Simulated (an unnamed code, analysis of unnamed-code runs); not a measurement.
# The self-interstitial Al_i (4-fold void) in Al2ZnS4 (Fd-3m) at charge +1

Wanted: the geometry of Al_i (4-fold void) at charge +1 in Al2ZnS4 (Fd-3m), and the states that it brings. We take a cell of 56 host atoms with 1 Al put in.

Calculated with the unnamed code; plane-wave PAW DFT, PBEsol; relaxation and single points of a defect supercell at fixed charge in a uniform background.

## Step 1: The structure

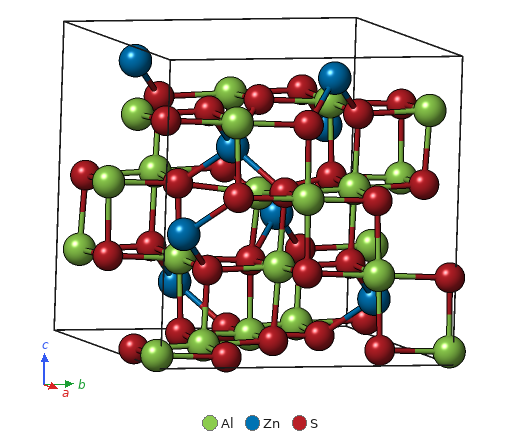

Start, viewed slightly off an axis; aluminium green, zinc blue, sulfur red. Some periodic images of atoms are drawn too.

The cell holds 57 atoms: 17 Al, 8 Zn and 32 S. Cell: a = 9.974 Å, b = 9.974 Å, c = 9.974 Å, α = 90.0°, β = 90.0°, γ = 90.0°. It derives from Al2ZnS4 (space group Fd-3m). Nearest the centre at fractional (0.413, 0.125, 0.337): Al57 at 0.00 Å, S25 at 2.22 Å, S47 at 2.22 Å, Zn17 at 2.23 Å, Zn23 at 2.23 Å, S33 at 2.64 Å, S30 at 2.64 Å, Al11 at 2.99 Å. The cell carries charge +1.

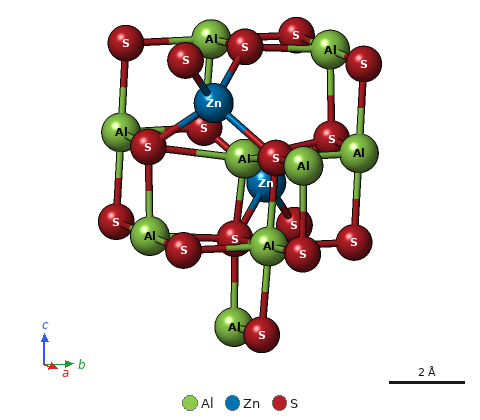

The atoms within 5 Å of the centre.

The host's dielectric constants go in as inputs: 6.54 for the electrons alone, 11.03 with the ions, from a response run on this crystal (DFPT, PBEsol) at that run's own cell.

The cell's shortest repeat is 10.0 Å.

The total moment is held at 2 μB.

## Step 2: Relaxation, PBEsol

Random displacements of about 0.05 Å break the site symmetry at the start, so that the relaxation can reach a distorted minimum if there is one. Forces are taken at the zone centre alone. The cell holds 1 electron fewer than the neutral one, with a uniform background that keeps it neutral on the whole. The moment is locked at 2 μB to get this spin state; other moments, where tried, are runs of their own.

The input, qp1_M2.relax_smeared/input.yaml:

```yaml
crystal:
  lattice:
    - [9.97351626, 0.0, 0.0]
    - [0.0, 9.97351626, 0.0]
    - [0.0, 0.0, 9.97351626]
  atoms:
    - { symbol: Al, position: [0.375, 0.375, 0.625] }
    - { symbol: Al, position: [0.375, 0.875, 0.125] }
    - { symbol: Al, position: [0.875, 0.375, 0.125] }
    - { symbol: Al, position: [0.875, 0.875, 0.625] }
    - { symbol: Al, position: [0.375, 0.125, 0.875] }
    - { symbol: Al, position: [0.375, 0.625, 0.375] }
    - { symbol: Al, position: [0.875, 0.125, 0.375] }
    - { symbol: Al, position: [0.875, 0.625, 0.875] }
    - { symbol: Al, position: [0.125, 0.125, 0.625] }
    - { symbol: Al, position: [0.125, 0.625, 0.125] }
    - { symbol: Al, position: [0.625, 0.125, 0.125] }
    - { symbol: Al, position: [0.625, 0.625, 0.625] }
    - { symbol: Al, position: [0.125, 0.375, 0.875] }
    - { symbol: Al, position: [0.125, 0.875, 0.375] }
    - { symbol: Al, position: [0.625, 0.375, 0.375] }
    - { symbol: Al, position: [0.625, 0.875, 0.875] }
    - { symbol: Zn, position: [0.25, 0.25, 0.25] }
    - { symbol: Zn, position: [0.25, 0.75, 0.75] }
    - { symbol: Zn, position: [0.75, 0.25, 0.75] }
    - { symbol: Zn, position: [0.75, 0.75, 0.25] }
    - { symbol: Zn, position: [0.0, 0.0, 0.0] }
    - { symbol: Zn, position: [0.0, 0.5, 0.5] }
    - { symbol: Zn, position: [0.5, 0.0, 0.5] }
    - { symbol: Zn, position: [0.5, 0.5, 0.0] }
    - { symbol: S, position: [0.38407402, 0.11592598, 0.11592598] }
    - { symbol: S, position: [0.38407402, 0.61592598, 0.61592598] }
    - { symbol: S, position: [0.88407402, 0.11592598, 0.61592598] }
    - { symbol: S, position: [0.88407402, 0.61592598, 0.11592598] }
    - { symbol: S, position: [0.36592598, 0.36592598, 0.86592598] }
    - { symbol: S, position: [0.36592598, 0.86592598, 0.36592598] }
    - { symbol: S, position: [0.86592598, 0.36592598, 0.36592598] }
    - { symbol: S, position: [0.86592598, 0.86592598, 0.86592598] }
    - { symbol: S, position: [0.38407402, 0.38407402, 0.38407402] }
    - { symbol: S, position: [0.38407402, 0.88407402, 0.88407402] }
    - { symbol: S, position: [0.88407402, 0.38407402, 0.88407402] }
    - { symbol: S, position: [0.88407402, 0.88407402, 0.38407402] }
    - { symbol: S, position: [0.36592598, 0.13407402, 0.63407402] }
    - { symbol: S, position: [0.36592598, 0.63407402, 0.13407402] }
    - { symbol: S, position: [0.86592598, 0.13407402, 0.13407402] }
    - { symbol: S, position: [0.86592598, 0.63407402, 0.63407402] }
    - { symbol: S, position: [0.13407402, 0.36592598, 0.63407402] }
    - { symbol: S, position: [0.13407402, 0.86592598, 0.13407402] }
    - { symbol: S, position: [0.63407402, 0.36592598, 0.13407402] }
    - { symbol: S, position: [0.63407402, 0.86592598, 0.63407402] }
    - { symbol: S, position: [0.13407402, 0.13407402, 0.86592598] }
    - { symbol: S, position: [0.13407402, 0.63407402, 0.36592598] }
    - { symbol: S, position: [0.63407402, 0.13407402, 0.36592598] }
    - { symbol: S, position: [0.63407402, 0.63407402, 0.86592598] }
    - { symbol: S, position: [0.11592598, 0.38407402, 0.11592598] }
    - { symbol: S, position: [0.11592598, 0.88407402, 0.61592598] }
    - { symbol: S, position: [0.61592598, 0.38407402, 0.61592598] }
    - { symbol: S, position: [0.61592598, 0.88407402, 0.11592598] }
    - { symbol: S, position: [0.11592598, 0.11592598, 0.38407402] }
    - { symbol: S, position: [0.11592598, 0.61592598, 0.88407402] }
    - { symbol: S, position: [0.61592598, 0.11592598, 0.88407402] }
    - { symbol: S, position: [0.61592598, 0.61592598, 0.38407402] }
    - { symbol: Al, position: [0.413281, 0.125, 0.336719] }
  host:
    repeats: [1, 1, 1]
    atoms:
      - { symbol: Al, position: [0.375, 0.375, 0.625] }
      - { symbol: Al, position: [0.375, 0.875, 0.125] }
      # ... 54 more atoms of the perfect host
total_charge: 1
basis:
  ecutwfc: 420
  xc_grid: 2
hamiltonian:
  xc: pbesol
  pseudopotentials: { kind: paw, paw: { folder: soft_1 }, xc_functional: pbe }
kpoints:
  mp_grid: { grid: [1, 1, 1] }
magnetization:
  spin_polarized: true
  initial_magnetization: 2
  spin_locking: { lock_magnetization: hard }
scf:
  occupations: { method: fermi_dirac, width: 0.01 }
  max_iter: 80
output:
  forces: true
  charged_corrections:
    epsilon: 6.54
    static_epsilon: 11.03
    defect_position: [0.413281, 0.125, 0.336719]
relax:
  f_tol: 0.01
  max_steps: 80
  random_displacement: { amplitude: 0.05, seed: 641 }
checkpoint:
  write: "../qp1_M2.relax_smeared.run"
  compress: false
  write_wavefunctions: true
  write_every: 100000
```

Launch:

```sh
> dft run input.yaml --threads 4 --pin off --max-ram 7536MiB --backend cpu --events-out ev --progress --plain --runs-dir out
```

Numbers of over 12 decimals in the logs are rounded to 6 here.

The program printed:

```text
[... repeated set-up lines and file paths are left out, and long positions are rounded to six places ...]
Engine: dft, aarch64-unknown-linux-gnu
Pseudopotentials: kind: paw
Pseudopotential: Al, paw, valence charge 3, recommended cutoff 420 eV (normal), soft_1/Al.paw
Pseudopotential: Zn, paw, valence charge 12, recommended cutoff 420 eV (normal), soft_1/Zn.paw
Pseudopotential: S, paw, valence charge 6, recommended cutoff 420 eV (normal), soft_1/S.paw
Functional definition: PBEsol
  exchange = pbesol_x
  correlation = pbesol_c
Crystal: 57 atoms, lattice volume = 992.076 Å³
Basis set: ecut = 420 eV, 19381 PW (Γ), exchange–correlation on 144×144×144 points (8 copies of the dense FFT grid, shifted against one another)
Bands: 227, of which v1, the nominal top of the filled ones, is band 169 counted from 1 (168 counted from 0)
Symmetry: 1 space group operations
k-points: 1
Non-local potential: Al, projectors of the file, l = 0: 2, l = 1: 2, l = 2: 1
Non-local potential: Zn, projectors of the file, l = 0: 2, l = 1: 2, l = 2: 3, l = 3: 1
Non-local potential: S, projectors of the file, l = 0: 2, l = 1: 2, l = 2: 1
PAW form: soft (Blöchl's): semilocal exchange-correlation on the pseudo side does not see the compensation charge
PAW frozen core: Al, regenerated for the run's functional, and the local potential with it (the file was generated under x = pbe(κ = 0.804, μ = 0.219515), c = pbe(β = 0.066725))
PAW frozen core: Zn, regenerated for the run's functional, and the local potential with it (the file was generated under x = pbe(κ = 0.804, μ = 0.219515), c = pbe(β = 0.066725))
PAW frozen core: S, regenerated for the run's functional, and the local potential with it (the file was generated under x = pbe(κ = 0.804, μ = 0.219515), c = pbe(β = 0.066725))
PAW one-centre angular grid: Al, 110 points (default); XC on 64 Gauss nodes
PAW one-centre angular grid: Zn, 590 points (default); XC on 64 Gauss nodes
PAW one-centre angular grid: S, 110 points (default); XC on 64 Gauss nodes
Initial density: superposition of atomic densities (chi_scale 0.1, normalization cell, long waves kept (reshape's long-wave potential 0.15 eV rms))
Starting moments: Σ|m| = 2 μB on 57 of 57 sites
Initial wavefunctions: pseudopotential atomic-orbital guess
Functional: x = pbesol(κ = 0.804, μ = 0.123457), c = pbesol(β = 0.046)
SCF iter   1: F=—  HF=-63548.542543 eV  |F-HF|=—  |Δ(HF+E_count)|=         —  Δρ=2.85e-2 (↑2.69e-2 ↓2.85e-2)  dr2=2.34e1  dr2_m=6.92e-2  M=2.000 μB ∫|m|=2.005 μB  β_m=0.30  ethr=3.10e-3  ⟨swp⟩=10.5  Hψ=2772  notcnv=0  defer=45
preconditioner: auto → Resta (q_TF=auto, 2.280 Å⁻¹)  ε∞=4.7  [insulator: Δε(μ)=0.148 eV  Ē_g=11.233 eV  σ=0.010 eV  W_gap=1.00  n_scr=202 (ndim 8)  ℏωp=21.7 eV  f_vac=0.000  D(μ)=0.12/eV (n_scr^D=0)  ε∞_Penn≈4.7]
spin=Collinear: Resta preconditioning applied to the charge; magnetization (m = ρ↑ − ρ↓) channel mixes plain (no charge-response kernel on spin).
SCF iter   2: F=—  HF=-63543.863525 eV  |F-HF|=—  |Δ(HF+E_count)|=    4.68e0  Δρ=1.60e-2 (↑1.50e-2 ↓1.60e-2)  dr2=8.58e0  dr2_m=2.89e-2  M=2.000 μB ∫|m|=2.005 μB  β_m=0.47  ethr=3.10e-3  ⟨swp⟩=2.5  Hψ=814  notcnv=0  defer=103
SCF iter   3: F=—  HF=-63541.374475 eV  |F-HF|=—  |Δ(HF+E_count)|=    2.49e0  Δρ=5.88e-3 (↑5.50e-3 ↓5.88e-3)  dr2=1.10e0  dr2_m=2.95e-3  M=2.000 μB ∫|m|=2.027 μB  β_m=0.53  ethr=2.54e-3  ⟨swp⟩=3.5  Hψ=758  notcnv=0  defer=103
SCF iter   4: F=—  HF=-63541.210138 eV  |F-HF|=—  |Δ(HF+E_count)|=   1.64e-1  Δρ=2.55e-3 (↑2.55e-3 ↓2.47e-3)  dr2=1.45e-1  dr2_m=5.09e-4  M=2.000 μB ∫|m|=2.047 μB  β_m=0.76  ethr=3.25e-4  ⟨swp⟩=3.0  Hψ=645  notcnv=0  defer=103
SCF iter   5: F=—  HF=-63541.237229 eV  |F-HF|=—  |Δ(HF+E_count)|=   2.71e-2  Δρ=1.06e-3 (↑1.01e-3 ↓1.06e-3)  dr2=2.64e-2  dr2_m=2.83e-4  M=2.000 μB ∫|m|=2.059 μB  β_m=0.67  ethr=4.29e-5  ⟨swp⟩=3.0  Hψ=821  notcnv=0  defer=103
SCF iter   6: F=—  HF=-63541.230437 eV  |F-HF|=—  |Δ(HF+E_count)|=   6.79e-3  Δρ=4.78e-4 (↑4.78e-4 ↓4.24e-4)  dr2=5.62e-3  dr2_m=7.43e-5  M=2.000 μB ∫|m|=2.061 μB  β_m=0.58  ethr=7.81e-6  ⟨swp⟩=3.0  Hψ=783  notcnv=0  defer=103
SCF iter   7: F=—  HF=-63541.229599 eV  |F-HF|=—  |Δ(HF+E_count)|=   8.38e-4  Δρ=1.54e-4 (↑1.54e-4 ↓1.32e-4)  dr2=8.32e-4  dr2_m=1.27e-5  M=2.000 μB ∫|m|=2.061 μB  β_m=0.79  ethr=1.66e-6  ⟨swp⟩=2.0  Hψ=727  notcnv=0  defer=103
SCF iter   8: F=—  HF=-63541.230947 eV  |F-HF|=—  |Δ(HF+E_count)|=   1.35e-3  Δρ=4.91e-5 (↑4.91e-5 ↓4.62e-5)  dr2=1.43e-4  dr2_m=5.08e-7  M=2.000 μB ∫|m|=2.061 μB  β_m=0.89  ethr=2.46e-7  ⟨swp⟩=2.0  Hψ=588  notcnv=0  defer=103
SCF iter   9: F=—  HF=-63541.231031 eV  |F-HF|=—  |Δ(HF+E_count)|=   8.37e-5  Δρ=1.82e-5 (↑1.78e-5 ↓1.82e-5)  dr2=1.49e-5  dr2_m=7.42e-8  M=2.000 μB ∫|m|=2.061 μB  β_m=0.91  ethr=4.22e-8  ⟨swp⟩=2.0  Hψ=621  notcnv=0  defer=103
SCF iter  10: F=—  HF=-63541.231038 eV  |F-HF|=—  |Δ(HF+E_count)|=   7.37e-6  Δρ=1.92e-5 (↑1.92e-5 ↓1.90e-5)  dr2=7.76e-6  dr2_m=1.71e-8  M=2.000 μB ∫|m|=2.061 μB  β_m=0.73  ethr=4.42e-9  ⟨swp⟩=2.0  Hψ=650  notcnv=0  defer=103
SCF iter  11: F=-63541.231035 eV  HF=-63541.231036 eV  |F-HF|=7.21e-7  |Δ(HF+E_count)|=   2.44e-6  Δρ=6.16e-6 (↑6.16e-6 ↓6.12e-6)  dr2=9.03e-7  dr2_m=7.06e-9  M=2.000 μB ∫|m|=2.061 μB  ethr=7.40e-10  ⟨swp⟩=3.0  Hψ=1514  notcnv=0
SCF 1 converged in 11 iterations: F = -63541.231035 eV  dr2 = 9.03e-7
  greatest PAW one-centre occupation: 0.985 electrons in one spin orbital (limit 2), on the Zn atom at site 16 (counted from 0), in its partial waves of l = 2
relax step   1: F+E_penalty+E_count = -63541.23103514 eV  Δ(F+E_penalty+E_count) = +0.000e0 eV  max|allowed force component| = 3.099e0 eV/Å  Δτ_max = 0.0000 Å  (11 SCF iters, dr2 threshold 2.50e-6 eV, accepted)
[... the SCF cycles and remarks between the steps are left out from here to the last step ...]
relax step   2: F+E_penalty+E_count = -63543.04737659 eV  Δ(F+E_penalty+E_count) = -1.816e0 eV  max|allowed force component| = 1.639e0 eV/Å  Δτ_max = 0.1565 Å  (6 SCF iters, dr2 threshold 1.00e-4 eV, accepted)
relax step   3: F+E_penalty+E_count = -63543.68584838 eV  Δ(F+E_penalty+E_count) = -6.385e-1 eV  max|allowed force component| = 7.766e-1 eV/Å  Δτ_max = 0.2000 Å  (6 SCF iters, dr2 threshold 1.00e-4 eV, accepted)
relax step   4: F+E_penalty+E_count = -63543.87367425 eV  Δ(F+E_penalty+E_count) = -1.878e-1 eV  max|allowed force component| = 1.022e-1 eV/Å  Δτ_max = 0.2000 Å  (6 SCF iters, dr2 threshold 1.00e-4 eV, accepted)
relax step   5: F+E_penalty+E_count = -63543.88936624 eV  Δ(F+E_penalty+E_count) = -1.569e-2 eV  max|allowed force component| = 1.095e-1 eV/Å  Δτ_max = 0.0316 Å  (8 SCF iters, dr2 threshold 6.53e-7 eV, accepted)
[...]
relax step  17: F+E_penalty+E_count = -63543.93903665 eV  Δ(F+E_penalty+E_count) = -3.040e-3 eV  max|allowed force component| = 4.589e-2 eV/Å  Δτ_max = 0.0550 Å  (7 SCF iters, dr2 threshold 1.36e-7 eV, accepted)
relax step  18: F+E_penalty+E_count = -63543.94731868 eV  Δ(F+E_penalty+E_count) = -8.282e-3 eV  max|allowed force component| = 1.217e-1 eV/Å  Δτ_max = 0.0844 Å  (7 SCF iters, dr2 threshold 2.11e-6 eV, accepted)
relax step  19: F+E_penalty+E_count = -63543.97983142 eV  Δ(F+E_penalty+E_count) = -3.251e-2 eV  max|allowed force component| = 1.805e-1 eV/Å  Δτ_max = 0.1234 Å  (6 SCF iters, dr2 threshold 1.48e-5 eV, accepted)
relax step  20: F+E_penalty+E_count = -63544.00565425 eV  Δ(F+E_penalty+E_count) = -2.582e-2 eV  max|allowed force component| = 4.108e-1 eV/Å  Δτ_max = 0.1898 Å  (6 SCF iters, dr2 threshold 3.26e-5 eV, accepted)
relax step  21: F+E_penalty+E_count = -63544.14551414 eV  Δ(F+E_penalty+E_count) = -1.399e-1 eV  max|allowed force component| = 3.254e-1 eV/Å  Δτ_max = 0.1953 Å  (6 SCF iters, dr2 threshold 1.00e-4 eV, accepted)
relax step  22: F+E_penalty+E_count = -63544.26707912 eV  Δ(F+E_penalty+E_count) = -1.216e-1 eV  max|allowed force component| = 2.513e-1 eV/Å  Δτ_max = 0.1942 Å  (6 SCF iters, dr2 threshold 6.64e-5 eV, accepted)
relax step  23: F+E_penalty+E_count = -63544.35836310 eV  Δ(F+E_penalty+E_count) = -9.128e-2 eV  max|allowed force component| = 1.775e-1 eV/Å  Δτ_max = 0.1949 Å  (6 SCF iters, dr2 threshold 3.77e-5 eV, accepted)
relax step  24: F+E_penalty+E_count = -63544.39621436 eV  Δ(F+E_penalty+E_count) = -3.785e-2 eV  max|allowed force component| = 2.586e-1 eV/Å  Δτ_max = 0.1520 Å  (6 SCF iters, dr2 threshold 1.57e-5 eV, accepted)
relax step  25: F+E_penalty+E_count = -63544.41313400 eV  Δ(F+E_penalty+E_count) = -1.692e-2 eV  max|allowed force component| = 1.641e-1 eV/Å  Δτ_max = 0.0925 Å  (5 SCF iters, dr2 threshold 3.34e-5 eV, accepted)
relax step  26: F+E_penalty+E_count = -63544.42121504 eV  Δ(F+E_penalty+E_count) = -8.081e-3 eV  max|allowed force component| = 4.768e-2 eV/Å  Δτ_max = 0.0236 Å  (5 SCF iters, dr2 threshold 1.08e-5 eV, accepted)
relax step  27: F+E_penalty+E_count = -63544.42289748 eV  Δ(F+E_penalty+E_count) = -1.682e-3 eV  max|allowed force component| = 7.740e-3 eV/Å  Δτ_max = 0.0084 Å  (6 SCF iters, dr2 threshold 1.92e-7 eV, accepted)
iter 1 solved again at ethr=3.52e-11 eV; its pass at ethr=3.10e-3 eV (dr2=1.19e-7 eV) is discarded
SCF iter   1: F=—  HF=-63544.422898 eV  |F-HF|=—  |Δ(HF+E_count)|=         —  Δρ=1.48e-6 (↑1.43e-6 ↓1.48e-6)  dr2=1.19e-7  dr2_m=4.76e-10  M=2.000 μB ∫|m|=2.104 μB  β_m=0.30  ethr=3.52e-11  ⟨swp⟩=1.0  Hψ=1268  notcnv=0  defer=107
SCF iter   2: F=-63544.422898 eV  HF=-63544.422898 eV  |F-HF|=2.15e-8  |Δ(HF+E_count)|=   1.08e-8  Δρ=9.54e-7 (↑9.29e-7 ↓9.54e-7)  dr2=6.80e-8  dr2_m=2.86e-10  M=2.000 μB ∫|m|=2.104 μB  ethr=2.96e-11  ⟨swp⟩=2.0  Hψ=1122  notcnv=0
SCF 28 converged in 2 iterations: F = -63544.422898 eV  dr2 = 6.80e-8
relax step  28: F+E_penalty+E_count = -63544.42289750 eV  Δ(F+E_penalty+E_count) = -2.345e-8 eV  max|allowed force component| = 7.747e-3 eV/Å  Δτ_max = 0.0000 Å  (2 SCF iters, accepted)
NSCF: frozen V_eff on 1 k-points
the band table was solved once a step of the walk had ended and its energy, with any forces and stress, was formed, with the checks that follow a solve (2288 applications of the Hamiltonian). They found nothing against the state; [...]
SCF converged after 2 iterations
Magnetization: 2.0000 μB (170.0000 up, 168.0000 down)
Absolute magnetization: 2.1073 μB (∫|ρ↑−ρ↓|, with the PAW one-centre terms)
Spin contamination: 0.0021 ħ² per cell (⟨S²⟩ above its minimum at these occupations)
Per-site moments (μB) at R_I (Å): [(0.00358986, 0.977736), (0.00427338, 0.979232), (0.00383359, 0.981569), [... 54 left out ...]
Free energy (F): -63544.422898 eV
Harris-Foulkes:  -63544.422898 eV  (|F-HF|=2.15e-8)
Internal energy: -63544.422898 eV  (E = F + TS)
E sigma→0 (E₀):  -63544.422898 eV
Fermi energy:    8.008442 (↑ 8.454031, ↓ 7.184694) eV
--- Per-component energies (eV) ---
  E_band       = 371.533125
  E_kinetic    = 5021.585675
  E_local      = -22370.738096  (includes V_loc(G=0)·N_el)
  E_nonlocal   = 7826.854430
  E_hartree    = 8602.280180
  E_xc         = -4103.380411
  E_vxc        = -3592.050561  (∫ρ·V_xc dr)
  E_paw        = -41591.326538  (= ΣΔE_a)
  E_vpaw       = -3718.678816  (= ΣTr[D̂ρ^β])
  E_aug_tail   = -0.001946  (compensation charges beyond the density's cutoff)
  E_ewald      = -16938.382782
  E_core_change = 8.686591  (= ΣΔE_core)
  E_smearing   = -0.000000  (= −TS)
  E_closure    = -0.000000  (closes the sum)
  E_deformation_potential = 13.631682  (in the stress; not in F)
  Σ components = -63544.422898   (vs F -63544.422898, Δ=0.00e0)
--- Forces (eV/Å), atoms counted from 1 ---
  atom   1  Al     0.00218473    -0.00029778     0.00116339
  atom   2  Al    -0.00122523    -0.00521258     0.00668580
  [... 8 atoms left out ...]
  atom  11  Al     0.00444310     0.00097906     0.00468269
  [... 5 atoms left out ...]
  atom  17  Zn    -0.00275777     0.00081424    -0.00774634
  [... 5 atoms left out ...]
  atom  23  Zn    -0.00465627    -0.00010378    -0.00536758
  [... 1 atom left out ...]
  atom  25  S     -0.00068076     0.00289178    -0.00665358
  [... 4 atoms left out ...]
  atom  30  S      0.00241088     0.00140012     0.00298662
  [... 2 atoms left out ...]
  atom  33  S     -0.00182030    -0.00061782     0.00394370
  [... 3 atoms left out ...]
  atom  37  S      0.00247197     0.00033615     0.00639358
  [... 9 atoms left out ...]
  atom  47  S      0.00051372    -0.00031717     0.00362553
  [... 5 atoms left out ...]
  atom  53  S      0.00019636     0.00324994     0.00402462
  [... 3 atoms left out ...]
  atom  57  Al     0.00277272    -0.00577240     0.00178420
  max |Σ_I F_I| component: 5.24e-5 eV/Å
--- Charged-cell corrections in eV (Makov–Payne, q = +1.000 e, ε = 11.030) ---
  F (periodic)     = -63544.422898  (uncorrected; the corrections below are reported, never added to it)
  E_corr1          = +0.185696  (monopole, q²α_M/2εL)
  F Makov-Payne    = -63544.237201  (F + E_corr1; no measured alignment; for a localised charge, not one spread in a band: unchecked)
  no potential alignment in this run, which stands beside a crystal: run the host's input off dft write-host-input, and read the two finished runs by dft place-levels (neither reads a slab, a wire or a sheet, whose cell leaves a vacuum)
--- Band table (eV) ---
  k-point 0 ↑: bands = ["-7.6037", "-6.8211", "-6.7717", "-6.7555", [... 219 left out ...] "13.6224", "13.6742", "13.6815", "13.7132"]
  k-point 0 ↓: bands = ["-7.5704", "-6.7955", "-6.7403", "-6.7334", [... 219 left out ...] "13.6752", "13.7228", "13.7431", "13.7566"]
--- Relaxed structure (28 steps of the walk, 25 accepted, 0 SCFs on fresh bases) ---
  F+E_penalty+E_count = -63544.42289750 eV   max|allowed force component| = 7.747e-3 eV/Å
  atoms:
    - { symbol: Al, position: [0.380726, 0.375729, 0.628051] }
    - { symbol: Al, position: [0.379830, 0.870671, 0.118138] }
    [... 8 atoms left out ...]
    - { symbol: Al, position: [0.630071, 0.120909, 0.118145] }
    [... 5 atoms left out ...]
    - { symbol: Zn, position: [0.148080, 0.352696, 0.333595] }
    [... 5 atoms left out ...]
    - { symbol: Zn, position: [0.513731, -0.012896, 0.511753] }
    [... 1 atom left out ...]
    - { symbol: S, position: [0.387812, 0.112896, 0.116843] }
    [... 4 atoms left out ...]
    - { symbol: S, position: [0.369429, 0.872762, 0.365806] }
    [... 2 atoms left out ...]
    - { symbol: S, position: [0.383766, 0.373234, 0.382343] }
    [... 3 atoms left out ...]
    - { symbol: S, position: [0.369166, 0.131535, 0.627022] }
    [... 9 atoms left out ...]
    - { symbol: S, position: [0.627967, 0.131307, 0.365778] }
    [... 5 atoms left out ...]
    - { symbol: S, position: [0.127517, 0.116966, 0.382351] }
    [... 3 atoms left out ...]
    - { symbol: Al, position: [0.359952, 0.140814, 0.341283] }
```

Wall time 4.7 min (4 threads of Arm Neoverse V1, shared host); peak memory 1.6 GiB; 18 min of CPU time.

(Part 1 of 2 ends here.)

[Logs are printed without paths, hosts, clocks, repeated set-up lines and the standing remarks that a program may print on its own settings, such as how far it seeks lower states.]

[Hosts, paths, dates, database ids (printed as entryN), source tags and the programs' standing remarks are cut or masked in the printed files.]

[A defect's name tells the site on which it was built; relaxed atoms can leave that site.]

[For some hosts the program warned that the k-mesh of the response run may be too coarse for force constants and the static dielectric constant; such warnings are not shown here.]
